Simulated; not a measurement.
Single-point calculation of Ni

System: Ni (1 atom in the cell).
Method: DFT PBE, scalar-relativistic, plane waves, PAW, spin-polarised.

The structure derives from an entry of the Crystallography Open Database. Figures and captions count atoms from 1; the log counts them from 0 in places.

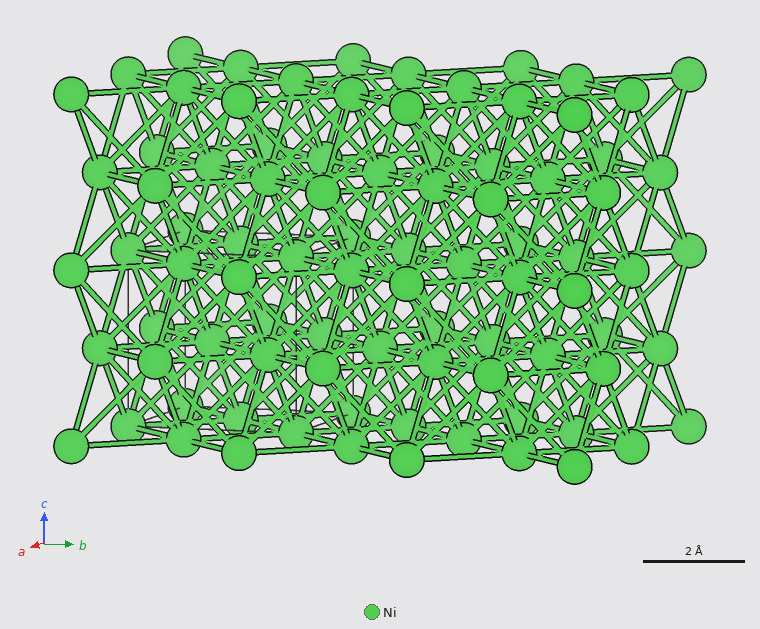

Figure 1. The input geometry (ball-and-stick view of the cell 4 times as large as that of the calculation, set on its symmetry axes, repeated 2 × 3 × 2, seen slightly off an axis). Near neighbours in the crystal (not all of them lie inside the picture): Ni has 12 Ni at 2.49 Å.

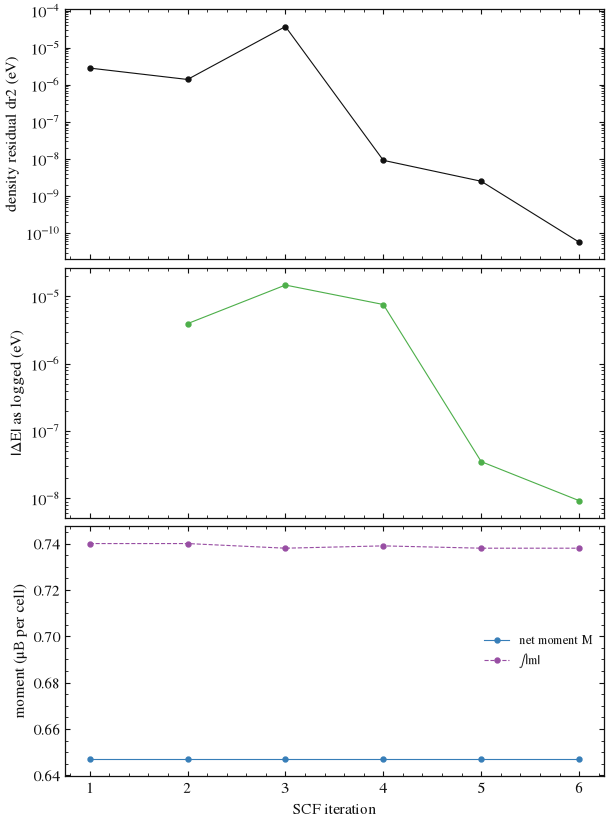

Figure 2. Convergence of the self-consistent field: density residual dr2, size of the energy change and magnetic moment against the SCF iteration. The residual comes down, with one marked jump up, by a factor of about 25, at step 3. The net moment stays at 0.6 μB per cell.

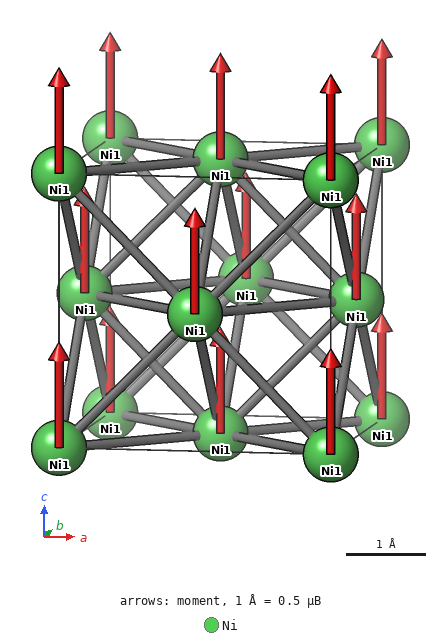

Figure 3. Magnetic moments of the sites as red arrows (ball-and-stick view of the cell 4 times as large as that of the calculation, set on its symmetry axes, seen slightly off an axis; atoms are numbered from 1 in the order of the input); small moments hardly show. The run is collinear, so the axis drawn is arbitrary. Site moments: Ni1 (0.69 μB). They are counted near the atoms and needn't add up to the moment of the cell.

These pictures come from the run below.

**The input**
```yaml
crystal:
  lattice:
    - [0.0, 1.759309619, 1.759309619]
    - [1.759309619, 0.0, 1.759309619]
    - [1.759309619, 1.759309619, 0.0]
  atoms:
    - { symbol: Ni, position: [0.0, 0.0, 0.0], spin: 0.76 }
basis:
  ecutwfc: 420
  ecutrho_ratio: 4
kpoints:
  mp_grid: { grid: [22, 22, 22] }
hamiltonian:
  xc: pbe
scf:
  occupations: { method: fermi_dirac, width: 0.05 }
  lower_state_search: "off"
output:
  forces: true
  stress: true
  eigenvalues: true
  populations: true
  eigenstates:
    nscf_kmesh: { grid: [24, 24, 24] }
    top_band: c13
    magnetocrystalline_anisotropy: {}
magnetization:
  spin_polarized: true
checkpoint:
  read: start.run
  write: ck
  compress: false
  write_wavefunctions: false
  write_every: 100000
```

Command:
```bash
dft run input.yaml --threads 2 --pin off --max-ram 5120MiB --backend cpu --events-out ev --progress --plain --runs-dir out
```

**The program's output**
```
Engine: dft, x86_64-unknown-linux-gnu
Pseudopotentials: kind: paw
Pseudopotential: Ni, paw, valence charge 18, recommended cutoff 420 eV (normal), Ni.paw
Functional definition: PBE
  parameter kappa = 0.804
  parameter beta = 0.06672455060314922
  exchange = pbe_x(kappa = kappa, mu = beta*pi^2/3)
  correlation = pbe_c(beta = beta)
Crystal: 1 atoms, lattice volume = 10.891 Å³
Basis set: ecut = 420 eV, 181 PW (Γ), exchange–correlation on 36×36×36 points (8 copies of the dense FFT grid, shifted against one another)
Bands: 14, of which v1, the nominal top of the filled ones, is band 9 counted from 1 (8 counted from 0)
Symmetry: 48 space group operations
Space group: Fm-3m (ITA 225), of the structure as read, at distance tolerance 2.2e-5 Å
Magnetic group: BNS 225.116 (UNI 1618), of the structure as read, at distance tolerance 2.2e-5 Å
k-points: 328 of 10648
Non-local potential: Ni, projectors of the file, l = 0: 3, l = 1: 2, l = 2: 3, l = 3: 1
PAW form: soft (Blöchl's): semilocal exchange-correlation on the pseudo side does not see the compensation charge
PAW one-centre angular grid: Ni, 590 points (default); XC on 64 Gauss nodes
Initial density: read from a saved state, or passed on in memory by an earlier SCF of this step, an earlier step, the calling program or the single point that the run made first
Stability of the state it starts from, as read at its close in the collinear treatment: not read negative (Ritz values of 1 − χ₀K, real part plus size of imaginary part, from 0.62 to 0.91, by its mixing steps under the symmetry group of the SCF that read it); its run was given moments
Starting moments: Σ|m| = 0.76 μB on 1 of 1 site; this step starts from the density that it was given
Initial wavefunctions: pseudopotential atomic-orbital guess
Functional: x = pbe(κ = 0.804, μ = 0.2195149727645171), c = pbe(β = 0.06672455060314922)
iter 1 solved again at ethr=2.75e-7 eV; its pass at ethr=3.10e-3 eV (dr2=4.94e-5 eV) is discarded
SCF iter   1: F=—  HF=-5839.728006 eV  |F-HF|=—  |Δ(HF+E_count)|=         —  Δρ=6.34e-4 (↑3.61e-4 ↓6.34e-4)  dr2=2.82e-6  dr2_m=2.13e-5  M=0.647 μB ∫|m|=0.740 μB  β_m=0.30  ethr=2.75e-7  ⟨swp⟩=2.2  Hψ=67450  notcnv=0
preconditioner: auto → none  [metal: Δε(μ)=0.001 eV  Ē_g=16.732 eV  σ=0.050 eV  W_gap=0.01  n_scr=0 (ndim 8)  ℏωp=35.6 eV  f_vac=0.000  D(μ)=1.63/eV (n_scr^D=26)]
SCF iter   2: F=—  HF=-5839.728010 eV  |F-HF|=—  |Δ(HF+E_count)|=   3.93e-6  Δρ=4.61e-4 (↑3.33e-4 ↓4.61e-4)  dr2=1.39e-6  dr2_m=1.32e-5  M=0.647 μB ∫|m|=0.740 μB  β_m=0.65  ethr=1.57e-8  ⟨swp⟩=1.5  Hψ=11104  notcnv=0
SCF iter   3: F=—  HF=-5839.728025 eV  |F-HF|=—  |Δ(HF+E_count)|=   1.47e-5  Δρ=5.06e-4 (↑2.92e-4 ↓5.06e-4)  dr2=3.71e-5  dr2_m=1.26e-6  M=0.647 μB ∫|m|=0.738 μB  β_m=0.44  ethr=7.73e-9  ⟨swp⟩=2.0  Hψ=15368  notcnv=0
SCF iter   4: F=—  HF=-5839.728017 eV  |F-HF|=—  |Δ(HF+E_count)|=   7.56e-6  Δρ=2.37e-5 (↑2.37e-5 ↓2.29e-5)  dr2=9.20e-9  dr2_m=3.59e-8  M=0.647 μB ∫|m|=0.739 μB  β_m=0.72  ethr=7.73e-9  ⟨swp⟩=2.0  Hψ=15363  notcnv=0
iter 5 did not close the SCF: its close was put off for a magnetic moment that had not settled (scf_convergence_deferred on its scf_iter line)
SCF iter   5: F=-5839.728017 eV  HF=-5839.728017 eV  |F-HF|=5.23e-9  |Δ(HF+E_count)|=   3.52e-8  Δρ=1.32e-5 (↑9.01e-6 ↓1.32e-5)  dr2=2.51e-9  dr2_m=1.05e-8  M=0.647 μB ∫|m|=0.738 μB  β_m=0.86  ethr=5.11e-11  ⟨swp⟩=2.2  Hψ=30305  notcnv=0
SCF iter   6: F=-5839.728017 eV  HF=-5839.728017 eV  |F-HF|=1.40e-10  |Δ(HF+E_count)|=   9.28e-9  Δρ=1.62e-6 (↑1.38e-6 ↓1.62e-6)  dr2=5.74e-11  dr2_m=1.83e-10  M=0.647 μB ∫|m|=0.738 μB  ethr=1.40e-11  ⟨swp⟩=1.7  Hψ=25883  notcnv=0
SCF 1 converged in 6 iterations: F = -5839.728017 eV  dr2 = 5.74e-11
  greatest PAW one-centre occupation: 1.001 electrons in one spin orbital (limit 2), on the Ni atom at site 0 (counted from 0), in its partial waves of l = 1
NSCF: frozen V_eff on 413 k-points
Magnetocrystalline anisotropy: 0 of 413 k-points coupled
Magnetocrystalline anisotropy: 64 of 413 k-points coupled
Magnetocrystalline anisotropy: 128 of 413 k-points coupled
Magnetocrystalline anisotropy: 192 of 413 k-points coupled
Magnetocrystalline anisotropy: 256 of 413 k-points coupled
Magnetocrystalline anisotropy: 320 of 413 k-points coupled
Magnetocrystalline anisotropy: 384 of 413 k-points coupled
Magnetocrystalline anisotropy: 413 of 413 k-points coupled
WARN: output.eigenstates.magnetocrystalline_anisotropy: its error can be most of it. The directions' energies differ by 9.92e-8 eV, and taking the induced magnetisation to first order in the spin–orbit coupling leaves an estimated error of 5.21e-8 eV. Compare self-consistent runs with magnetization.spin_orbit
SCF converged after 6 iterations
Magnetization: 0.6468 μB (9.3234 up, 8.6766 down)
Absolute magnetization: 0.7392 μB (∫|ρ↑−ρ↓|, with the PAW one-centre terms)
Spin contamination: 0.0073 ħ² per cell (⟨S²⟩ above its minimum at these occupations)
Per-site moments (μB) at R_I (Å): [(0.6859910519986321, 1.0263163034863376)]
Free energy (F): -5839.728017 eV
Harris-Foulkes:  -5839.728017 eV  (|F-HF|=1.40e-10)
Internal energy: -5839.714380 eV  (E = F + TS)
E sigma→0 (E₀):  -5839.721199 eV
Entropy (-TS):   -0.013637 eV (-13.637 meV/atom)
Fermi energy:    18.168464 eV
--- Per-component energies (eV) ---
  E_band       = -284.708557
  E_kinetic    = 282.066526
  E_local      = -3438.555411  (includes V_loc(G=0)·N_el)
  E_nonlocal   = 635.513470
  E_hartree    = 1435.288189
  E_xc         = -84.794709
  E_vxc        = -109.342305  (∫ρ·V_xc dr)
  E_paw        = -1629.602369  (= ΣΔE_a)
  E_vpaw       = -524.968319  (= ΣTr[D̂ρ^β])
  E_aug_tail   = 0.000586  (compensation charges beyond the density's cutoff)
  E_ewald      = -3039.630663
  E_smearing   = -0.013637  (= −TS)
  E_closure    = -0.000000  (closes the sum)
  Σ components = -5839.728017   (vs F -5839.728017, Δ=0.00e0)
--- Forces (eV/Å), atoms counted from 1 ---
  atom   1  Ni     0.00000000    -0.00000000    -0.00000000
  max |Σ_I F_I| component: 1.07e-31 eV/Å
--- Stress (GPa, compression-positive) ---
        0.098102      -0.000000      -0.000000
       -0.000000       0.098102      -0.000000
        0.000000      -0.000000       0.098102
  P = ⅓ Tr σ = 0.0981 GPa (0.981 kbar)
--- Band table (eV; the first three rows and the last of 656) ---
  k-point 0 ↑: bands = ["-85.5237", "-45.7810", "-45.7810", "-45.7810", "9.0418", "15.6912", "15.6912", "15.6912", "16.8810", "16.8810", "41.6435", "45.6046", "45.6046", "45.6046"]
  k-point 1 ↑: bands = ["-85.5231", "-45.7855", "-45.7817", "-45.7817", "9.1228", "15.6699", "15.7097", "15.7097", "16.8730", "16.8730", "41.4070", "44.3624", "45.3663", "45.3663"]
  k-point 2 ↑: bands = ["-85.5211", "-45.7985", "-45.7836", "-45.7836", "9.3636", "15.6102", "15.7607", "15.7607", "16.8532", "16.8532", "40.2778", "43.0947", "44.8775", "44.8775"]
  k-point 327 ↓: bands = ["-84.6156", "-45.0955", "-45.0772", "-45.0233", "14.7196", "15.4713", "15.8898", "17.4222", "18.5706", "25.3323", "26.6868", "28.1839", "29.3625", "46.9558"]
--- Löwdin populations: 1 site ---
  site symbol       q [e]    m [muB]
     0     Ni     17.7786     0.6775
  spilling = 0.012300 (of n_electrons = 18.000000)
```

**File populations.tsv**
```
# site	symbol	l	j	q_up	q_dn
# orbitals = lowdin
# n_electrons = 18.000000
# spilling = 0.012300
0	Ni	0_3S	-	0.998001	0.998074
0	Ni	0_4S	-	0.472366	0.484414
0	Ni	1_3P	-	2.999092	2.999057
0	Ni	2_3D	-	4.758612	4.068980
```

**Results in brief**

```tsv
quantity	value
outcome	converged
space group (tolerance 0.01 Å)	Fm-3m (225)
electrons treated	18
free energy	−5839.7280 eV
Fermi energy	18.168 eV
gap on the k-point mesh	none (metallic)
net moment of the cell	0.65 μB
integrated absolute moment	0.74 μB
pressure	0.10 GPa
largest force (length of the vector)	under 0.001 eV/Å
hardware	2 threads of Intel Xeon @ 2.50GHz (Skylake/Cascade Lake), 64 GiB of memory available, shared host
wall time	27 s (CPU time 52 s)
peak memory	0.56 GiB
```
